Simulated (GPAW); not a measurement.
**LiTiO2 (R3m): the Ti K absorption edge**

How does the Ti K edge of LiTiO2 (R3m) move when the bonds are compressed or stretched?

Calculated with GPAW 26.7.0; X-ray absorption from dipole matrix elements to empty bands, plane-wave PAW LDA.

## (1) The structure

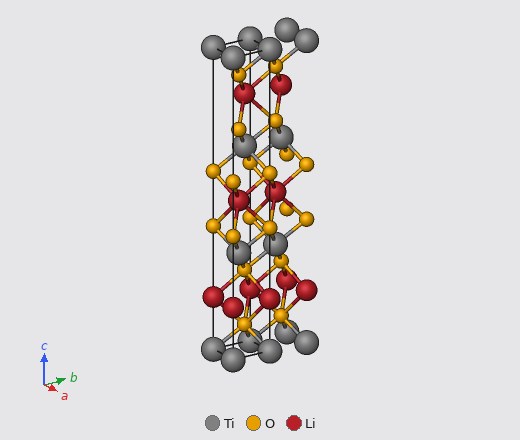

Start, viewed slightly off an axis; titanium grey, oxygen orange, lithium red. 1×2×1 cells are drawn. This picture shows the conventional cell, with its axes. Bonds to atoms that aren't drawn are left out. Some periodic images of atoms are drawn too.

Structure file:

```cif
data_structure
_symmetry_space_group_name_H-M 'R3m:H'
_symmetry_Int_Tables_number 160
_cell_length_a 2.9174
_cell_length_b 2.9174
_cell_length_c 15.6783
_cell_angle_alpha 90.000
_cell_angle_beta 90.000
_cell_angle_gamma 120.000
_cell_volume 115.57
loop_
_atom_site_label
_atom_site_type_symbol
_atom_site_symmetry_multiplicity
_atom_site_Wyckoff_symbol
_atom_site_fract_x
_atom_site_fract_y
_atom_site_fract_z
_atom_site_occupancy
Ti1 Ti 3 a 0.66667 0.33333 0.33208 1
O1 O 3 a 0.33333 0.66667 0.25522 1
O2 O 3 a 0.33333 0.66667 0.07402 1
Li1 Li 3 a 0.00000 0.00000 0.17202 1
```

## (2) The field without a hole

The ground state comes first: it tells whether the system has a gap, which decides how the excited electron is treated.

scf.py

```python
import numpy as np
from ase import Atoms
from ase.parallel import parprint, paropen
from gpaw import GPAW, PW, FermiDirac, Mixer, MixerDif, setup_paths
from gpaw.test import gen
setup_paths.insert(0, '.')
gen('Ti', name='nch1s', xcname='LDA', corehole=(1, 0, 0), write_xml=True)
from gpaw.mpi import world
world.barrier()

atoms = Atoms('TiO2Li',
    cell=[[1.45871281, 0.84218824, 5.22609084],
     [-1.45871281, 0.84218824, 5.22609084],
     [0, -1.68437647, 5.22609084]],
    scaled_positions=[[0.001256, 0.001256, 0.001256],
     [0.411449, 0.411449, 0.411449],
     [0.592647, 0.592647, 0.592647],
     [0.827982, 0.827982, 0.827982]],
    pbc=True)
atoms.calc = calc = GPAW(legacy_gpaw=True, mode=PW(500), xc='LDA', setups={0: 'nch1s'},
    kpts={'size': (10, 10, 10), 'gamma': True}, occupations=FermiDirac(0.05),
    charge=0, mixer=Mixer(0.1, 5, 50), maxiter=150,
    convergence={'density': 0.0001}, txt='scf.txt')
energy = atoms.get_potential_energy() + calc.get_reference_energy()
ef = calc.get_fermi_level()
out = dict(energy=energy, fermi=ef, forces=atoms.get_forces().tolist())
parprint(f'all-electron energy {energy:.4f} eV, Fermi level {ef:.4f} eV')
ev = np.array([[calc.get_eigenvalues(k, s) for k in range(len(calc.get_ibz_k_points()))] for s in range(calc.get_number_of_spins())])
out['homo'], out['lumo'], out['counts'] = ev[ev < ef].max(), ev[ev > ef].min(), sorted(set((ev < ef).sum((0, 2)).tolist()))
out['filled'] = (ev[:, 0] < ef).sum(1).tolist()
import json
with paropen('out.json', 'w') as f:
    json.dump(out, f)
```

Run with:

```
$ OMP_NUM_THREADS=1 mpirun -n 2 gpaw python scf.py
```

Numbers of over 12 decimals in the logs are rounded to 6 here.

Output:

```text
Input parameters:
  convergence: {density: 0.0001}
  kpts: {gamma: True,
         size: (10, 10, 10)}
  maxiter: 150
  mixer: {backend: pulay,
          beta: 0.1,
          method: separate,
          nmaxold: 5,
          weight: 50}
  mode: {ecut: 500.0,
         name: pw}
  occupations: {fixmagmom: False,
                name: fermi-dirac,
                width: 0.05}
  setups: {0: nch1s}

Initialize ...

[... PAW data sets ...]

Reference energy: -27429.373985  # eV

Spin-paired calculation

[... convergence settings ...]
Symmetries present (total): 2
  [... symmetry matrices ...]

1000 k-points: 10 x 10 x 10 Monkhorst-Pack grid + [1/20,1/20,1/20]
282 k-points in the irreducible part of the Brillouin zone
       k-points in crystal coordinates                weights
   0:     0.00000000    0.00000000    0.00000000          1/1000
   1:     0.00000000    0.00000000    0.10000000          2/1000
   2:     0.00000000    0.00000000    0.20000000          2/1000
   3:     0.00000000    0.00000000    0.30000000          2/1000
   4:     0.00000000    0.00000000    0.40000000          2/1000
   5:     0.00000000    0.00000000    0.50000000          1/1000
   6:     0.10000000   -0.10000000    0.00000000          2/1000
   7:     0.10000000   -0.10000000    0.10000000          4/1000
   8:     0.10000000   -0.10000000    0.20000000          4/1000
   9:     0.10000000   -0.10000000    0.30000000          4/1000
          ...
 281:     0.50000000    0.50000000    0.50000000          1/1000

Wave functions: Plane wave expansion
  Cutoff energy: 500.000 eV
  Number of coefficients (min, max): 964, 994
  Pulay-stress correction: 0.000000 eV/Ang^3 (de/decut=0.000000)
  Using FFTW library
  Wavefunction extrapolation:
    Improved wavefunction reuse through dual PAW basis

Occupation numbers: Fermi-Dirac:
  width: 0.0500  # eV

Eigensolver
   Davidson(niter=2)

Densities:
  Coarse grid: 30*30*30 grid
  Fine grid: 60*60*60 grid
  Total Charge: 0.000000

Density mixing:
  Method: separate
  Backend: pulay
  Linear mixing parameter: 0.1
  old densities: 5
  Width of damping distribution: 1.1
  Damping of long wavelength oscillations: 50

[... Hamiltonian set-up ...]
Number of atoms: 4
Number of atomic orbitals: 25
Number of bands in calculation: 19
Number of valence electrons: 25
Bands to converge: occupied

... initialized

Initializing position-dependent things.

Density initialized from atomic densities
Creating initial wave functions:
  19 bands from LCAO basis set

       Li

       O

       O

       Ti

Atomic positions and initial magnetic moments

Positions:
   0 Ti     0.000000    0.000000    0.019692    ( 0.0000,  0.0000,  0.0000)
   1 O      0.000000    0.000000    6.450810    ( 0.0000,  0.0000,  0.0000)
   2 O     -0.000000    0.000000    9.291681    ( 0.0000,  0.0000,  0.0000)
   3 Li    -0.000000    0.000000   12.981327    ( 0.0000,  0.0000,  0.0000)

Unit cell:
           periodic     x           y           z      points  spacing
  1. axis:    yes    1.458713    0.842188    5.226091    30     0.0831
  2. axis:    yes   -1.458713    0.842188    5.226091    30     0.0831
  3. axis:    yes    0.000000   -1.684376    5.226091    30     0.0831

  Lengths:   5.490824   5.490824   5.490824
  Angles:   30.812791  30.812791  30.812791

Effective grid spacing dv^(1/3) = 0.1126

iter:   1   -33.742652
iter:   2   -32.213189   -1.12  -0.99
iter:   3   -31.253271   -1.01  -1.12
iter:   4   -31.253566   -2.44  -1.43
iter:   5   -31.208338   -2.04  -1.43
iter:   6   -31.195937   -2.38  -2.05
iter:   7   -31.186864   -3.04  -2.26
iter:   8   -31.186872c  -3.65  -2.69
iter:   9   -31.185770c  -3.98  -2.74
iter:  10   -31.185739c  -4.74  -3.27
iter:  11   -31.185730c  -5.77  -3.30
iter:  12   -31.185714c  -5.29  -3.36
iter:  13   -31.185715c  -6.38  -3.88
iter:  14   -31.185715c  -6.74  -4.05c
iter:  15   -31.185715c  -7.72c -4.48c

Converged after 15 iterations.

Dipole moment: (-0.000000, 0.000000, 4.524852) |e|*Ang

Energy contributions relative to reference atoms: (reference = -27429.373985)

Kinetic:        +21.231679
Potential:      -23.368096
External:        +0.000000
XC:             -29.081321
Entropy (-ST):   -0.015814
Local:           +0.039931
SIC:             +0.000000
--------------------------
Free energy:    -31.193622
Extrapolated:   -31.185715

Showing only first 2 kpts
 Kpt  Band  Eigenvalues  Occupancy
  0    10      4.02502    2.00000
  0    11      4.02502    2.00000
  0    12      7.92830    0.00239
  0    13      7.92832    0.00239

  1    10      3.83182    2.00000
  1    11      3.87661    2.00000
  1    12      7.84869    0.01171
  1    13      8.10860    0.00007

Fermi level: 7.59197

No gap
No difference between direct/indirect transitions

Forces in eV/Ang:
  0 Ti    0.00000    0.00000    0.03565
  1 O     0.00000    0.00001   -0.41940
  2 O     0.00000   -0.00001    0.43717
  3 Li    0.00000   -0.00000   -0.05818
Scalar-relativistic atomic LDA calculation for Ti (Titanium, Z=22)
Core hole in 1s state (1s occupation: 2.0)
600 radial gridpoints.
|------------------------------------------------|
|------------------------------------------------|
[... the atom generator's iteration count ...]

Energy contributions:
-------------------------
Kinetic:     +858.169401
XC:           -40.035523
Potential:  -1669.760805
-------------------------
Total:       -851.626927

state      eigenvalue         ekin         rmax
-----------------------------------------------
1s^2.0 :  -178.412898   235.142209        0.046
2s^2.0 :   -19.674824    40.676506        0.270
2p^6.0 :   -16.315972    39.591103        0.219
3s^2.0 :    -2.287902     8.427789        0.869
3p^6.0 :    -1.425558     7.161594        0.900
3d^2.0 :    -0.164024     3.704740        0.977
4s^2.0 :    -0.168799     0.875365        2.882
4p^0.0 :    -0.056429     0.465286        3.811
-----------------------------------------------
(units: Bohr and Hartree)

Generating PAW setup
Kinetic energy of the core from tauc = 793.509929
Cutoffs:
rc(s)=2.400
rc(p)=2.000
rc(d)=2.000
rc(vbar)=1.800
rc(comp)=2.300
rc(nct)=2.400

Kinetic energy of the core states: 789.184048
Charge: 0.0
Core electrons: 10.0
Valence electrons: 12.0
Pseudo-core charge: 0.000001
Shape function alpha=1.890
Pseudo-electron charge 6.382666
state    eigenvalue         norm
--------------------------------
3s(2) :    -2.287902     0.302066
4s(2) :    -0.168799     0.990650
3p(6) :    -1.425558     0.436626
4p(0) :    -0.056429     0.981035
3d(2) :    -0.164024     0.588737
*d    :     0.835976
--------------------------------

Diagonalizing with gridspacing h=0.050

state   all-electron     PAW
-------------------------------
3s:      -2.287902    -2.288205
3p:      -1.425558    -1.426242
3d:      -0.164024    -0.164519
*f:                    0.065395
-------------------------------
all-electron energy -27460.5597 eV, Fermi level 7.5920 eV
```

Wall time 2.2 min (2 MPI ranks of Arm Neoverse V2, shared host); peak memory 0.3 GiB.

The mesh shows no gap, so the system is treated as a metal and the core electron is put at the Fermi level (neutral cell).

## (3) Reference energy of the supercell

The photon energy needs a difference of total energies, so the cell and mesh of the coming hole run are first run without a hole.

scf.py, as its differences from that of step 2:

```diff
@@ -10,13 +10,25 @@
 
-atoms = Atoms('TiO2Li',
-    cell=[[1.45871281, 0.84218824, 5.22609084],
-     [-1.45871281, 0.84218824, 5.22609084],
-     [0, -1.68437647, 5.22609084]],
-    scaled_positions=[[0.001256, 0.001256, 0.001256],
-     [0.411449, 0.411449, 0.411449],
-     [0.592647, 0.592647, 0.592647],
-     [0.827982, 0.827982, 0.827982]],
+atoms = Atoms('Ti4O8Li4',
+    cell=[[-5.83485126, 0, 0],
+     [2.91742563, -5.05312942, 0],
+     [2.91742563, -1.68437647, 5.22609084]],
+    scaled_positions=[[0.001256, 0.998744, 0.003768],
+     [0.501256, 0.498744, 0.003768],
+     [0.501256, 0.998744, 0.003768],
+     [0.001256, 0.498744, 0.003768],
+     [0.411449, 0.588551, 0.234347],
+     [0.911449, 0.088551, 0.234347],
+     [0.911449, 0.588551, 0.234347],
+     [0.411449, 0.088551, 0.234347],
+     [0.592647, 0.407353, 0.777941],
+     [0.092647, 0.907353, 0.777941],
+     [0.092647, 0.407353, 0.777941],
+     [0.592647, 0.907353, 0.777941],
+     [0.827982, 0.172018, 0.483946],
+     [0.327982, 0.672018, 0.483946],
+     [0.327982, 0.172018, 0.483946],
+     [0.827982, 0.672018, 0.483946]],
     pbc=True)
 atoms.calc = calc = GPAW(legacy_gpaw=True, mode=PW(500), xc='LDA', setups={0: 'nch1s'},
-    kpts={'size': (10, 10, 10), 'gamma': True}, occupations=FermiDirac(0.05),
+    kpts={'size': (4, 4, 4), 'gamma': True}, occupations=FermiDirac(0.1),
     charge=0, mixer=Mixer(0.1, 5, 50), maxiter=150,
```

Output:

```text
Input parameters:
  convergence: {density: 0.0001}
  kpts: {gamma: True,
         size: (4, 4, 4)}
  maxiter: 150
  mixer: {backend: pulay,
          beta: 0.1,
          method: separate,
          nmaxold: 5,
          weight: 50}
  mode: {ecut: 500.0,
         name: pw}
  occupations: {fixmagmom: False,
                name: fermi-dirac,
                width: 0.1}
  setups: {0: nch1s}

Initialize ...

[...]
<dir> UserWarning: Initial realspace grid (32,32,35) inconsistent with symmetries.
  warnings.warn(
<dir> UserWarning: Using symmetrized grid: (35,35,35).

  warnings.warn('Using symmetrized grid: ({},{},{}).\n'.format(*N_c))
<dir> UserWarning: Initial realspace grid (32,32,35) inconsistent with symmetries.
  warnings.warn(
<dir> UserWarning: Using symmetrized grid: (35,35,35).

  warnings.warn('Using symmetrized grid: ({},{},{}).\n'.format(*N_c))
all-electron energy -109842.2814 eV, Fermi level 7.5153 eV
[key lines of the parts left out:]
Converged after 19 iterations.
Dipole moment: (-4.409685, 2.545932, -2.317768) |e|*Ang
Free energy:   -124.890648
Fermi level: 7.51527
```

Wall time 2.1 min (2 MPI ranks); peak memory 0.4 GiB; 4.1 min of CPU time.

Reference energy: -109842.281 eV with the cores included.

[end of part 1 of 3]

[Banner, clock and machine lines of the logs are left out without a mark of their own.]

[Logs are printed without paths, hosts, clocks, repeated set-up lines and the standing remarks that a program may print on its own settings, such as how far it seeks lower states.]

[Hosts, paths, dates, database ids (printed as entryN), source tags and the programs' standing remarks are cut or masked in the printed files.]

[Lists of maxima count a maximum above −3 eV only where it reaches 4 % of the highest in the window and stands out from its surroundings by 2 % of it (1.5 % where it reaches 55 %); shoulders and weaker maxima are passed over, and of the rest the first, up to two pre-edge ones and the few strongest are named.]
